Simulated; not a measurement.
# CsSnBr₃: the dielectric function

CsSnBr₃ in the cubic space group Pm3̄m; a = 5.839 Å. The response was computed with LDA, from independent transitions between the bands, on a mesh of 4 × 4 × 4 k-points, with Gaussian lines of 0.17 eV full width.

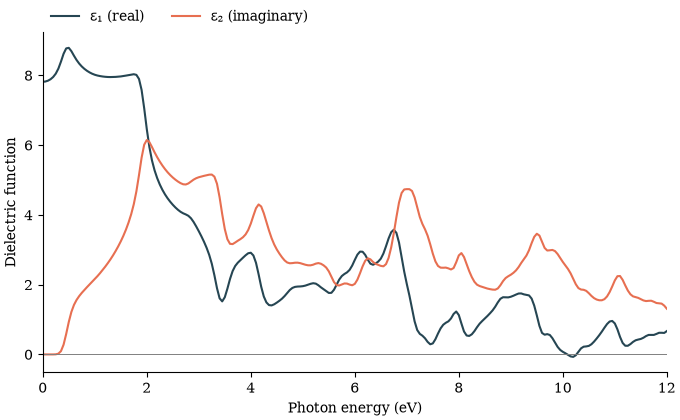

With the ions held still, the dielectric constant at zero frequency is 7.82; its root, 2.80, is the refractive index between the lattice vibrations and the gap. ε₂ is largest at 2.0 eV, where it reaches 6.15, with further clear peaks at 4.2, 7.0 and 9.5 eV. ε₁ dips below zero between 10.1 and 10.3 eV. The smallest vertical gap on the mesh is 0.43 eV.

Small bumps, above all near the onset, can be left over from the k-mesh. The attraction between electron and hole is left out; it would move strength to lower energies. Local fields are left out too. The gap of LDA is as a rule too small: direct transitions that show just above it here may need more energy in the real crystal. Spin–orbit coupling, sizeable for Sn, isn't included.

The run (SCF and optical response, LDA, CsSnBr3, 5 atoms, k-mesh 4×4×4, cutoff 420 eV, dense mesh 4×4×4) took 20 s on 4 threads of Intel Xeon Platinum 8488C (Sapphire Rapids), shared host.
